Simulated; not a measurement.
# Na on the Ca site in CaO: how the atoms around it move

Na on the Ca site in CaO, a crystal with space group Fm3̄m: charge state −1, in a supercell of 54 atoms. The atoms were relaxed with r²SCAN.

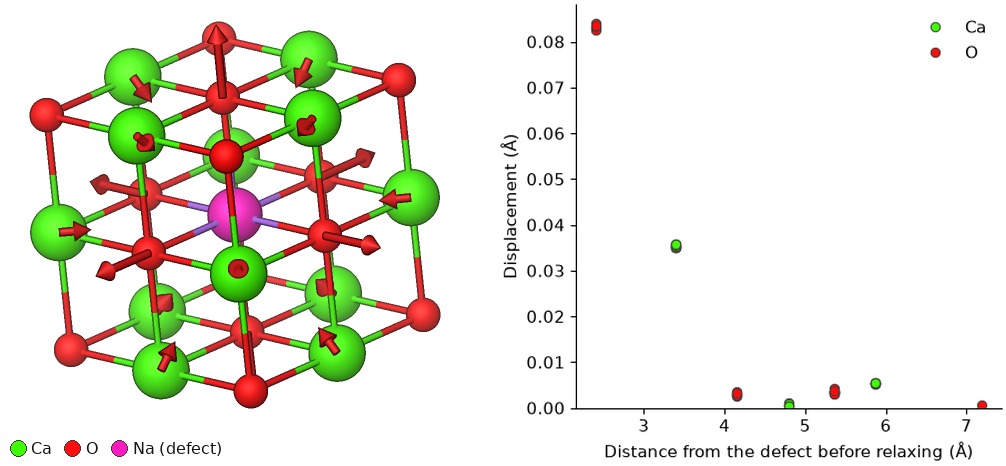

Left: the surroundings of the defect before relaxing, with arrows 18 times as long as the displacements. Right: how far each other atom moves.

The nearest neighbours of the Na atom are six O. Their distance from it grows from 2.40 to 2.48 Å on average. The largest displacement of another atom is 0.08 Å; beyond 5.1 Å, half the shortest distance between a defect and its periodic image, no atom moves by more than 0.01 Å.

Measured cost: 80 s on 8 threads of Arm Neoverse N1, shared host (relaxation of atoms, r2SCAN, NaCa26O27, 54 atoms, charge -1, k-mesh 1×1×1, cutoff 500 eV).
